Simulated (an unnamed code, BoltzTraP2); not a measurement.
# GaAs: band edges, effective masses and transport

How do electrons and holes move in GaAs? Find the band edges, their curvature and the transport coefficients against doping.

Program: the unnamed code. Level of theory: DFT LDA, scalar-relativistic, plane waves, PAW. Results are calculated unless marked as measured.

**Measured values to reproduce.**

For GaAs, zincblende (semi-insulating GaAs(001) reference substrate, 300 K), “Evidence of valence band perturbations in GaAsN/GaAs(001): A combined variable-angle spectroscopic ellipsometry and modulated photoreflectance investigation” (2008, arxiv:0805.2212) gives, by modulated photoreflectance, low-field lineshape fit: band gap (direct gap E0 at Gamma from PR) 1.418 ± 0.005 eV.

Most raw output is cut from this account.

## Step 1: The structure

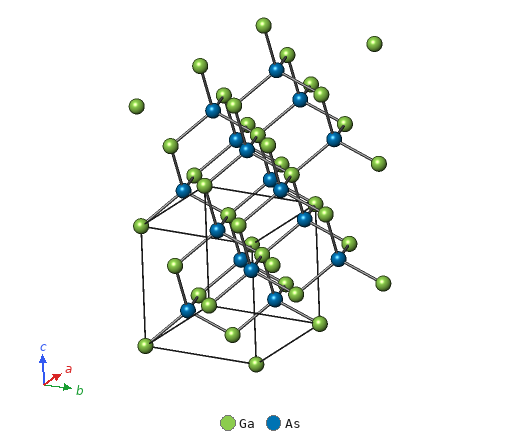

Start, viewed from a free direction; gallium green, arsenic blue. 2×1×2 cells are drawn. This picture shows the conventional cell, with its axes. Bonds to atoms that aren't drawn are left out. Some periodic images of atoms are drawn too.

## Step 2: A first look on a coarse mesh

A coarse mesh with broad smearing shows cheaply whether there is a gap and how far the cell is from rest. The later settings follow from it.

File input.yaml:

```yaml
crystal:
  lattice:
    - [0.0, 2.82685, 2.82685]
    - [2.82685, 0.0, 2.82685]
    - [2.82685, 2.82685, 0.0]
  atoms:
    - { symbol: Ga, position: [0.0, 0.0, 0.0] }
    - { symbol: As, position: [0.75, 0.75, 0.75] }
kpoints:
  mp_grid: { grid: [6, 6, 6] }
hamiltonian:
  xc: lda
scf:
  occupations: { method: gaussian, width: 0.05 }
output:
  forces: true
  stress: true
  eigenvalues: true
```

Started as:

```sh
dft run input.yaml --threads 4 --pin off --max-ram 9216MiB --backend cpu --events-out ev --progress --plain --runs-dir out
```

Wall time 1.7 s (4 threads of Intel Xeon Platinum 8375C at 2.90GHz (Ice Lake), shared host); peak memory 0.36 GiB; 2.5 s of CPU time.

This step gave:

```yaml
free_energy: -8481.2626 eV
pressure: -1.928 GPa
energy_per_atom: -4240.6313 eV
volume_per_atom: 22.59 Å³
vbm_k: 0, 0, 0
cbm_k: 0, 0, 0
gap_on_the_ground_state_mesh: 0.2799 eV
direct_gap_on_the_ground_state_mesh: 0.2799 eV
```

The cell starts stretched (-1.9 GPa), and the mesh shows a gap of 0.28 eV.

## Step 3: Run at the given cell

The cell keeps its given size, so that the results do not carry the functional's error in volume. Symmetry or small forces leave the ions in place.

input.yaml, the sections that differ from step 2:

```yaml
kpoints:
  mp_grid: { grid: [12, 12, 12] }
scf:
  occupations: { method: gaussian, width: 0.01 }
output:
  forces: true
  stress: true
  eigenvalues: true
  populations: true
# crystal, hamiltonian: as in step 2
```

Run time: 1.3 s. Hardware: 4 threads; peak memory 0.46 GiB; 4.3 s of CPU time.

This step gave:

```yaml
free_energy: -8481.2904 eV
pressure: -1.877 GPa
energy_per_atom: -4240.6452 eV
gap_on_the_ground_state_mesh: 0.2848 eV
direct_gap_on_the_ground_state_mesh: 0.2848 eV
```

For the gap on the ground-state mesh, step 2 gave 0.280 eV; this run, with k-mesh 12×12×12 and smearing width 0.01 eV, gives 0.285 eV.

## Step 4: Bands over the whole zone

Transport needs the bands over the whole zone. They are solved at fixed density on 20×20×20 points, with empty bands.

input.yaml, the sections that differ from step 3:

```yaml
kpoints:
  mp_grid: { grid: [12, 12, 12] }
  band_path:
    path:
      - [[0.0, 0.0, 0.0], [-0.5, -0.5, 0.0], [-0.375, -0.375, 0.25]]
      - [[-0.375, 0.0, 0.375], [0.0, 0.0, 0.0], [0.0, 0.0, 0.5], [-0.5, -0.25, 0.25], [-0.5, -0.5, 0.0]]
    npoints: 8
scf:
  occupations: { method: gaussian, width: 0.01 }
  n_extra_bands: 8
output:
  eigenvalues: true
  boltztrap: { nscf_kmesh: [20, 20, 20] }
checkpoint:
  read: start.run
  write: ck
  compress: false
  write_wavefunctions: false
  write_every: 100000
# crystal, hamiltonian: as in step 3
```

Elapsed: 3.6 s, on 4 threads; peak memory 0.46 GiB.

Electronic bands along the path, in eV, zero at the Fermi level of the run; v1 is the highest filled band, c1 the lowest empty one:

| point | v3 | v2 | v1 | c1 | c2 | c3 | c4 |
| --- | --- | --- | --- | --- | --- | --- | --- |
| Γ | -0.14 | -0.14 | -0.14 | 0.14 | 3.54 | 3.54 | 3.54 |
| X | -7.01 | -2.83 | -2.83 | 1.21 | 1.42 | 9.90 | 9.90 |
| U | -6.83 | -4.03 | -2.41 | 1.71 | 4.41 | 7.68 | 7.85 |
| jump to K | -6.83 | -4.03 | -2.41 | 1.71 | 4.41 | 7.68 | 7.85 |
| Γ | -0.14 | -0.14 | -0.14 | 0.14 | 3.54 | 3.54 | 3.54 |
| L | -6.83 | -1.29 | -1.29 | 0.70 | 4.45 | 4.45 | 7.43 |
| W | -6.83 | -3.70 | -3.51 | 4.39 | 4.50 | 5.16 | 5.81 |
| X | -7.01 | -2.83 | -2.83 | 1.21 | 1.42 | 9.90 | 9.90 |

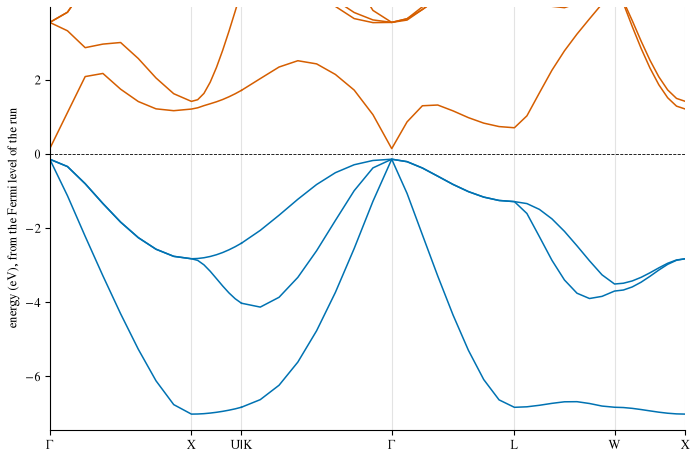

Electronic bands along the path; lines of filled and empty bands in two colours.

On this path the gap is direct, 0.28 eV, with the valence top at Γ and the conduction bottom at Γ.

## Step 5: Curvature at the band edges

The curvature is taken from levels at small steps around each extremum, in 13 directions and at two step lengths.

input.yaml, the sections that differ from step 4:

```yaml
kpoints:
  mp_grid: { grid: [12, 12, 12] }
output:
  eigenvalues: true
  eigenstates:
    kpoints:
      - [0.0, 0.0, 0.0]
      - [0.0, 0.003599257, 0.003599257]
      - [0.003599257, 0.0, 0.003599257]
      - [0.003599257, 0.003599257, 0.0]
      - [0.002545059, 0.002545059, 0.005090118]
      - [-0.002545059, 0.002545059, 0.0]
      - [0.002545059, 0.005090118, 0.002545059]
      - [-0.002545059, 0.0, 0.002545059]
      [... 151 more points cut here ...]
# crystal, hamiltonian, scf, checkpoint: as in step 4
```

Wall time 2.7 s (4 threads); peak memory 0.46 GiB.

This step gave:

```
gap                             : 0.2848 eV
least direct gap at the extrema : 0.2848 eV
```

Principal masses from central differences at 0.008 and 0.03 1/Å; none where several bands meet, where no mass tensor could be fitted or where the gap at the point is too small for a parabola. Band extrema:

```
      band  point  k1  k2    k3  valleys in the zone  degeneracy  E - E_VBM (eV)  direct gap there (eV)  m1 (m_e)  m2 (m_e)  m3 (m_e)  DOS mass of one valley (m_e)  conductivity mass (m_e)  non-parabolicity (1/eV)
conduction      Γ   0   0     0                    1           1          0.2848                 0.2848    0.0175    0.0175    0.0175                        0.0175                   0.0175                      3.2
conduction      L   0   0  -0.5                    4           1          0.8478                  1.991    0.0965    0.0965      1.72                         0.252                    0.141                     0.48
   valence      Γ   0   0     0                    1           3               0                 0.2848         -         -         -                             -                        -                        -
```

Cartesian directions of the cell. Directional masses, by row:

```
      band  point  branch from the edge  offset from the edge (eV)  m along 100 (m_e)  m along 010 (m_e)  m along 001 (m_e)  m along 110 (m_e)  m along 101 (m_e)  m along 011 (m_e)  m along 111 (m_e)
conduction      Γ                     1                          0             0.0175             0.0175             0.0175             0.0175             0.0175             0.0175             0.0175
conduction      L                     1                          0              0.141              0.141              0.141               0.26             0.0965             0.0965              0.108
   valence      Γ                     1                          0              0.342              0.342              0.342               2.44               2.44               2.44              0.803
   valence      Γ                     2                          0              0.342              0.342              0.342              0.342              0.342              0.342              0.803
   valence      Γ                     3                          0             0.0175             0.0175             0.0175             0.0168             0.0168             0.0168             0.0165
```

The band alignment (eV, zero at the valence-band maximum):

|  | energy (eV) |
| --- | --- |
| conduction Γ | 0.28 |
| conduction L | 0.85 |
| valence Γ | 0.00 |
| valence Γ | 0.00 |
| valence Γ | 0.00 |

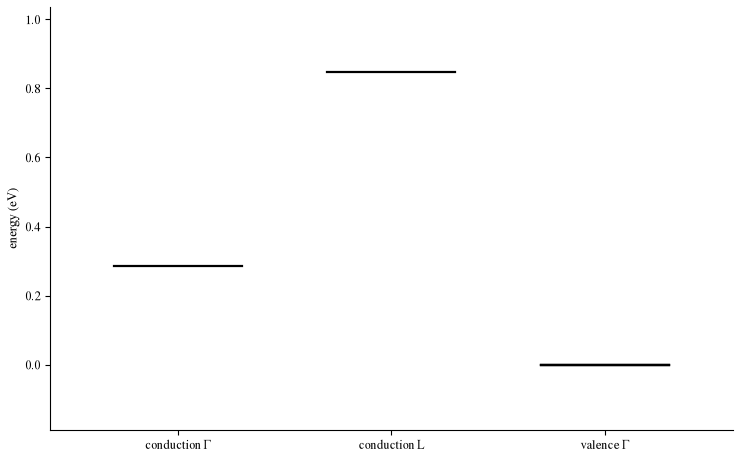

Band alignment.

The refined gap is 0.285 eV, within a few meV of the value on the ground-state mesh. The valence top is threefold here, which spin–orbit coupling would split.

[end of part 1 of 2]

[Launcher and loader lines and one remark on files are left out of these logs.]

[Logs are printed without paths, hosts, clocks, repeated set-up lines and the standing remarks that a program may print on its own settings, such as how far it seeks lower states.]

[Hosts, paths, dates, database ids (printed as entryN), source tags and the programs' standing remarks are cut or masked in the printed files.]
